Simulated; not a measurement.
# C2H5AlO2S: one molecule under many settings

How do the results and run time of C2H5AlO2S respond when the settings are drawn wide?

Method: the settings change from run to run; program: unnamed code, Gaussian basis.

## 1. The geometry

An earlier PBE0-D4 in a triple-zeta def2 set relaxation fixed the geometry.

11 atoms, charge 0, spin multiplicity 1.

Atoms are counted from 1 here; the program's logs count them from 0.

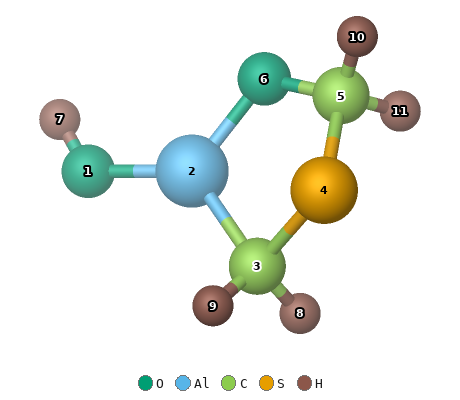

The geometry (oxygen teal, aluminium blue, carbon green, sulfur amber, hydrogen brown); atoms are numbered from 1 in the order of the file.

Coordinates:

```
O     0.3038   -2.7117   -0.1146
Al    0.0792   -1.0447   -0.0606
C     0.3650    0.3219   -1.4085
S     0.7035    1.6817   -0.2511
C    -0.4373    1.1911    1.1139
O    -0.4785   -0.1848    1.3140
H     0.1901   -3.3063    0.6244
H    -0.4502    0.5552   -2.0965
H     1.2744    0.1581   -1.9880
H    -0.0461    1.7072    1.9954
H    -1.4387    1.5754    0.8920
```

## 2. SVWN5/pcseg-2

Options: charge +1, multiplicity 2, high accuracy.

Input file in.yaml:

```yaml
crystal:
  periodic: [false, false, false]
  atoms:
    - {symbol: O, position_ang: [0.303763, -2.711676, -0.114581]}
    - {symbol: Al, position_ang: [0.079211, -1.044667, -0.060586]}
    - {symbol: C, position_ang: [0.365006, 0.321928, -1.408527]}
    - {symbol: S, position_ang: [0.703505, 1.681719, -0.251060]}
    - {symbol: C, position_ang: [-0.437296, 1.191076, 1.113870]}
    - {symbol: O, position_ang: [-0.478456, -0.184751, 1.313981]}
    - {symbol: H, position_ang: [0.190136, -3.306295, 0.624387]}
    - {symbol: H, position_ang: [-0.450198, 0.555154, -2.096483]}
    - {symbol: H, position_ang: [1.274431, 0.158081, -1.987973]}
    - {symbol: H, position_ang: [-0.046052, 1.707197, 1.995375]}
    - {symbol: H, position_ang: [-1.438652, 1.575435, 0.891996]}
basis:
  gaussian: {orbitals: pcseg-2}
total_charge: 1
magnetization: {spin_polarized: true, initial_magnetization: 1}
hamiltonian: {xc: {name: SVWN5}}
accuracy: high
output: {forces: true}
```

Run with:

```sh
$ dft run in.yaml --threads 4 --pin off --events-out ev --progress --plain --max-ram 10444MiB
```

Log (excerpt; [...] marks lines left out):

```text
Functional definition: SVWN5
  name "SVWN5"
  cite "Dirac, Proc. Camb. Phil. Soc. 26, 376 (1930) doi:10.1017/S0305004100016108"
  cite "Slater, Phys. Rev. 81, 385 (1951) doi:10.1103/PhysRev.81.385"
  cite "Vosko, Wilk & Nusair, Can. J. Phys. 58, 1200 (1980) doi:10.1139/p80-159"
[...]
4780 factors; integrals over basis functions are off by at most 3.0e-8 eV
[...]
mean field -23565.49405115 eV, -866.0159331141 hartree, gradient 2.3e-8 eV, S^2 0.751421; 6 other end points of the search recorded, 0 dependent functions left out
[...]
reference -23565.49405665 eV, -866.0159333163 hartree; 31, 30 occupied and 227, 228 virtual orbitals, 4780 factors
Total energy: -23565.49405665 eV, -866.0159333163 hartree
Atom 0 at     0.303763    -2.711676    -0.114581 Å, force     0.057513     1.521008    -0.587624 eV/Å
Atom 1 at     0.079211    -1.044667    -0.060586 Å, force    -0.300746    -2.027544     0.231100 eV/Å
Atom 2 at     0.365006     0.321928    -1.408527 Å, force     1.021124     0.966625     1.306771 eV/Å
Atom 3 at     0.703505     1.681719    -0.251060 Å, force    -0.638954    -0.638602    -0.843504 eV/Å
Atom 4 at    -0.437296     1.191076     1.113870 Å, force     0.448631    -1.559619     0.173439 eV/Å
Atom 5 at    -0.478456    -0.184751     1.313981 Å, force     0.094603     1.396517    -0.526949 eV/Å
Atom 6 at     0.190136    -3.306295     0.624387 Å, force    -0.112170    -0.605990     0.508437 eV/Å
Atom 7 at    -0.450198     0.555154    -2.096483 Å, force    -0.618457     0.035404    -0.095694 eV/Å
Atom 8 at     1.274431     0.158081    -1.987973 Å, force     0.316637     0.145424    -0.302620 eV/Å
Atom 9 at    -0.046052     1.707197     1.995375 Å, force     0.192773     0.315876     0.338358 eV/Å
Atom 10 at    -1.438652     1.575435     0.891996 Å, force    -0.460953     0.450901    -0.201715 eV/Å
Dipole moment:    -0.057776     0.577671    -0.165865 e Å
```

It took 22 s on 4 threads of Arm Neoverse V1, shared host; peak memory 2 GiB.

Largest force 2.063 eV/Å, ⟨S²⟩ 0.751.

## 3. B3LYP/6-31G

Options: charge +1, multiplicity 2, a grid of angular degree 47.

in.yaml: that of step 2 with these lines changed.

```diff
@@ -15,7 +15,6 @@
 basis:
-  gaussian: {orbitals: pcseg-2}
+  gaussian: {orbitals: 6-31G, final_grid: {core_spheres: 20, valence_spheres: 16, degree: 47}}
 total_charge: 1
 magnetization: {spin_polarized: true, initial_magnetization: 1}
-hamiltonian: {xc: {name: SVWN5}}
-accuracy: high
+hamiltonian: {xc: {name: B3LYP}}
 output: {forces: true}
```

The command is unchanged.

Log (excerpt; [...] marks lines left out):

```text
Functional definition: B3LYP
  name "B3LYP"
  cite "Stephens, Devlin, Chabalowski & Frisch, J. Phys. Chem. 98, 11623 (1994) doi:10.1021/j100096a001"
  cite "Becke, Phys. Rev. A 38, 3098 (1988) doi:10.1103/PhysRevA.38.3098"
  cite "Lee, Yang & Parr, Phys. Rev. B 37, 785 (1988) doi:10.1103/PhysRevB.37.785"
  cite "Vosko, Wilk & Nusair, Can. J. Phys. 58, 1200 (1980) doi:10.1139/p80-159"
[...]
843 factors; integrals over basis functions are off by at most 2.4e-4 eV
[...]
mean field -23672.09030292 eV, -869.9332731131 hartree, gradient 4.0e-5 eV, S^2 0.752100; 3 other end points of the search recorded, 0 dependent functions left out
[...]
reference -23672.09057038 eV, -869.9332829421 hartree; 31, 30 occupied and 41, 42 virtual orbitals, 843 factors
Total energy: -23672.09057038 eV, -869.9332829421 hartree
Atom 0 at     0.303763    -2.711676    -0.114581 Å, force     0.092113     0.282703    -0.118588 eV/Å
Atom 1 at     0.079211    -1.044667    -0.060586 Å, force    -0.281650    -2.587679    -1.011470 eV/Å
Atom 2 at     0.365006     0.321928    -1.408527 Å, force     0.868130    -0.047675    -0.323969 eV/Å
Atom 3 at     0.703505     1.681719    -0.251060 Å, force     1.168383     1.909948    -1.170346 eV/Å
Atom 4 at    -0.437296     1.191076     1.113870 Å, force    -1.309741     0.396775     2.222144 eV/Å
Atom 5 at    -0.478456    -0.184751     1.313981 Å, force    -0.053299     0.670057     0.445259 eV/Å
Atom 6 at     0.190136    -3.306295     0.624387 Å, force     0.026437    -1.025560     0.268371 eV/Å
Atom 7 at    -0.450198     0.555154    -2.096483 Å, force    -0.380480    -0.100731     0.030960 eV/Å
Atom 8 at     1.274431     0.158081    -1.987973 Å, force    -0.012478     0.113400    -0.241675 eV/Å
Atom 9 at    -0.046052     1.707197     1.995375 Å, force    -0.038965     0.071311     0.015296 eV/Å
Atom 10 at    -1.438652     1.575435     0.891996 Å, force    -0.078450     0.317451    -0.115981 eV/Å
Dipole moment:    -0.037260     0.675877    -0.225909 e Å
```

It took 4.9 s on 4 threads of Arm Neoverse V1, shared host.

Largest force 2.793 eV/Å, ⟨S²⟩ 0.752.

## 4. B2PLYP/def2-SVPD

Set apart from the defaults: unrestricted orbitals, atoms shaken by 0.15 Å.

Input file in.yaml:

```yaml
crystal:
  periodic: [false, false, false]
  atoms:
    - {symbol: O, position_ang: [0.467935, -2.495615, -0.436724]}
    - {symbol: Al, position_ang: [-0.093520, -1.013409, 0.020274]}
    - {symbol: C, position_ang: [0.172759, 0.364748, -1.158393]}
    - {symbol: S, position_ang: [0.800035, 1.626940, -0.131258]}
    - {symbol: C, position_ang: [-0.291729, 1.114923, 1.346445]}
    - {symbol: O, position_ang: [-0.315796, -0.259843, 1.405754]}
    - {symbol: H, position_ang: [0.315101, -3.492945, 0.759591]}
    - {symbol: H, position_ang: [-0.379478, 0.716032, -2.133459]}
    - {symbol: H, position_ang: [1.223649, 0.400016, -2.364705]}
    - {symbol: H, position_ang: [0.140560, 1.825729, 2.212026]}
    - {symbol: H, position_ang: [-1.713770, 1.405660, 1.053763]}
basis:
  gaussian: {orbitals: def2-SVPD}
magnetization: {spin_polarized: true, initial_magnetization: 0}
hamiltonian: {xc: {name: B2PLYP}}
output: {forces: true}
```

Launched as before.

Log (excerpt; [...] marks lines left out):

```text
Functional definition: B2PLYP
  name "B2PLYP"
  cite "Grimme, J. Chem. Phys. 124, 034108 (2006) doi:10.1063/1.2148954"
  cite "Becke, Phys. Rev. A 38, 3098 (1988) doi:10.1103/PhysRevA.38.3098"
  cite "Lee, Yang & Parr, Phys. Rev. B 37, 785 (1988) doi:10.1103/PhysRevB.37.785"
[...]
1703 factors; integrals over basis functions are off by at most 1.2e-3 eV
[...]
mean field -23645.98924351 eV, -868.9740768717 hartree, gradient 2.5e-6 eV, S^2 0.109966; 6 other end points of the search recorded, 0 dependent functions left out
14 core orbitals not correlated: weight in the atoms' cores, before any rotation towards them, 1.000 or more for the frozen orbitals, at most 0.000 for the correlated occupied ones
reference -23645.98944296 eV, -868.9740842015 hartree; 17, 17 occupied and 146, 146 virtual orbitals, 1703 factors
second order -31.25361239 eV of doubles, -0.00000000 eV of singles
[...]
Atom 1 at    -0.093520    -1.013409     0.020274 Å, force     0.881909    -2.186051    -3.053417 eV/Å
Atom 2 at     0.172759     0.364748    -1.158393 Å, force     1.731309     1.953842    -8.185911 eV/Å
Atom 3 at     0.800035     1.626940    -0.131258 Å, force    -0.425965     1.269053     1.541862 eV/Å
Atom 4 at    -0.291729     1.114923     1.346445 Å, force    -2.992146     2.686538    -0.843653 eV/Å
Atom 5 at    -0.315796    -0.259843     1.405754 Å, force    -0.418898     2.162523     5.357877 eV/Å
Atom 6 at     0.315101    -3.492945     0.759591 Å, force     0.731780     4.753192    -5.691840 eV/Å
Atom 7 at    -0.379478     0.716032    -2.133459 Å, force    -0.324212    -0.278262     2.415485 eV/Å
Atom 8 at     1.223649     0.400016    -2.364705 Å, force    -1.699634    -0.936924     3.303659 eV/Å
Atom 9 at     0.140560     1.825729     2.212026 Å, force    -1.231280    -2.215827    -1.306597 eV/Å
Atom 10 at    -1.713770     1.405660     1.053763 Å, force     4.177740    -0.085020     1.030262 eV/Å
Dipole moment:    -0.363599    -0.408845     0.316888 e Å
```

It took 40 s on 4 threads of Arm Neoverse V1, shared host; peak memory 1.1 GiB.

Largest force 8.968 eV/Å, dipole 3.04 D, ⟨S²⟩ 0.110. The spin excess of 0.11 shows a contaminated determinant.

## 5. PBE0-DH/def2-mTZVP

Options: density fitting with cc-pVTZ-jkfit.

Input file in.yaml:

```yaml
crystal:
  periodic: [false, false, false]
  atoms:
    - {symbol: O, position_ang: [0.303763, -2.711676, -0.114581]}
    - {symbol: Al, position_ang: [0.079211, -1.044667, -0.060586]}
    - {symbol: C, position_ang: [0.365006, 0.321928, -1.408527]}
    - {symbol: S, position_ang: [0.703505, 1.681719, -0.251060]}
    - {symbol: C, position_ang: [-0.437296, 1.191076, 1.113870]}
    - {symbol: O, position_ang: [-0.478456, -0.184751, 1.313981]}
    - {symbol: H, position_ang: [0.190136, -3.306295, 0.624387]}
    - {symbol: H, position_ang: [-0.450198, 0.555154, -2.096483]}
    - {symbol: H, position_ang: [1.274431, 0.158081, -1.987973]}
    - {symbol: H, position_ang: [-0.046052, 1.707197, 1.995375]}
    - {symbol: H, position_ang: [-1.438652, 1.575435, 0.891996]}
basis:
  gaussian: {orbitals: def2-mTZVP, fitting: {mean_field: cc-pVTZ-jkfit}}
hamiltonian: {xc: {name: PBE0-DH}}
output: {forces: true}
```

Launched as before.

Log (excerpt; [...] marks lines left out):

```text
Functional definition: PBE0-DH
  name "PBE0-DH"
  cite "Brémond & Adamo, J. Chem. Phys. 135, 024106 (2011) doi:10.1063/1.3604569"
  cite "Perdew, Burke & Ernzerhof, Phys. Rev. Lett. 77, 3865 (1996) doi:10.1103/PhysRevLett.77.3865"
[...]
708 factors; integrals over basis functions are off by at most 2.4e-1 eV
[...]
mean field -23667.66333896 eV, -869.7705851882 hartree, gradient 2.6e-6 eV, S^2 0.000000; 0 other end points of the search recorded, 0 dependent functions left out
14 core orbitals not correlated: weight in the atoms' cores, before any rotation towards them, 1.000 or more for the frozen orbitals, at most 0.000 for the correlated occupied ones
reference -23667.66336175 eV, -869.7705860258 hartree; 17, 17 occupied and 114, 114 virtual orbitals, 708 factors
second order -29.02300170 eV of doubles, -0.00000000 eV of singles
[...]
Atom 1 at     0.079211    -1.044667    -0.060586 Å, force    -0.065694    -0.061174     0.025463 eV/Å
Atom 2 at     0.365006     0.321928    -1.408527 Å, force    -0.024569    -0.146999    -0.165391 eV/Å
Atom 3 at     0.703505     1.681719    -0.251060 Å, force     0.112138     0.217602     0.023001 eV/Å
Atom 4 at    -0.437296     1.191076     1.113870 Å, force    -0.141960     0.162389     0.141497 eV/Å
Atom 5 at    -0.478456    -0.184751     1.313981 Å, force     0.052379     0.025403    -0.069285 eV/Å
Atom 6 at     0.190136    -3.306295     0.624387 Å, force    -0.003296    -0.001284     0.006931 eV/Å
Atom 7 at    -0.450198     0.555154    -2.096483 Å, force     0.126233    -0.031347     0.080388 eV/Å
Atom 8 at     1.274431     0.158081    -1.987973 Å, force    -0.129012     0.031143     0.038870 eV/Å
Atom 9 at    -0.046052     1.707197     1.995375 Å, force    -0.085920    -0.099826    -0.114683 eV/Å
Atom 10 at    -1.438652     1.575435     0.891996 Å, force     0.148880    -0.085632     0.050572 eV/Å
Dipole moment:    -0.159404    -0.252346     0.001866 e Å
```

Run time: 5.5 s. Hardware: 4 threads of Arm Neoverse V1, shared host.

Largest force 0.258 eV/Å, dipole 1.43 D.

## 6. wB97X-V/aug-cc-pVTZ

in.yaml: that of step 5 with these lines changed.

```diff
@@ -15,4 +15,4 @@
 basis:
-  gaussian: {orbitals: def2-mTZVP, fitting: {mean_field: cc-pVTZ-jkfit}}
-hamiltonian: {xc: {name: PBE0-DH}}
+  gaussian: {orbitals: aug-cc-pVTZ}
+hamiltonian: {xc: {name: wB97X-V}}
 output: {forces: true}
```

The command is unchanged.

Log (excerpt; [...] marks lines left out):

```text
Functional definition: wB97X-V
  name "wB97X-V"
  cite "Mardirossian & Head-Gordon, Phys. Chem. Chem. Phys. 16, 9904 (2014) doi:10.1039/C3CP54374A"
  cite "Becke, J. Chem. Phys. 107, 8554 (1997) doi:10.1063/1.475007"
  cite "Vydrov & Van Voorhis, J. Chem. Phys. 133, 244103 (2010) doi:10.1063/1.3521275"
[...]
      + integral(e_c_pw_opposite_spin*poly(b97_u_opposite, cos0, cos1)) + vv10(b, c)
1850 factors; their error is unknown
614 factors; integrals over basis functions are off by at most 3.7e-5 eV
[...]
mean field -23683.20781033 eV, -870.3418339747 hartree, gradient 4.5e-5 eV, S^2 0.000000; 0 other end points of the search recorded, 0 dependent functions left out
[...]
reference -23683.20780716 eV, -870.3418338584 hartree; 31, 31 occupied and 368, 368 virtual orbitals, 1850 factors
Total energy: -23683.20780716 eV, -870.3418338584 hartree
[...]
Atom 1 at     0.079211    -1.044667    -0.060586 Å, force    -0.015707     0.050553    -0.161462 eV/Å
Atom 2 at     0.365006     0.321928    -1.408527 Å, force     0.013558    -0.093666    -0.132305 eV/Å
Atom 3 at     0.703505     1.681719    -0.251060 Å, force     0.051486     0.168850     0.036177 eV/Å
Atom 4 at    -0.437296     1.191076     1.113870 Å, force    -0.043300     0.435202     0.043562 eV/Å
Atom 5 at    -0.478456    -0.184751     1.313981 Å, force    -0.038404    -0.206660     0.191637 eV/Å
Atom 6 at     0.190136    -3.306295     0.624387 Å, force     0.004486    -0.052990     0.001620 eV/Å
Atom 7 at    -0.450198     0.555154    -2.096483 Å, force     0.012721     0.010785     0.015916 eV/Å
Atom 8 at     1.274431     0.158081    -1.987973 Å, force    -0.007752     0.006116    -0.017424 eV/Å
Atom 9 at    -0.046052     1.707197     1.995375 Å, force    -0.024694    -0.018665     0.009953 eV/Å
Atom 10 at    -1.438652     1.575435     0.891996 Å, force     0.009682    -0.013906     0.006350 eV/Å
Dipole moment:    -0.162757    -0.236702     0.004455 e Å
```

Wall time 28 s (4 threads of Arm Neoverse V1, shared host); peak memory 2.6 GiB.

Largest force 0.440 eV/Å, dipole 1.38 D.

(Continued in part 2 of 2.)
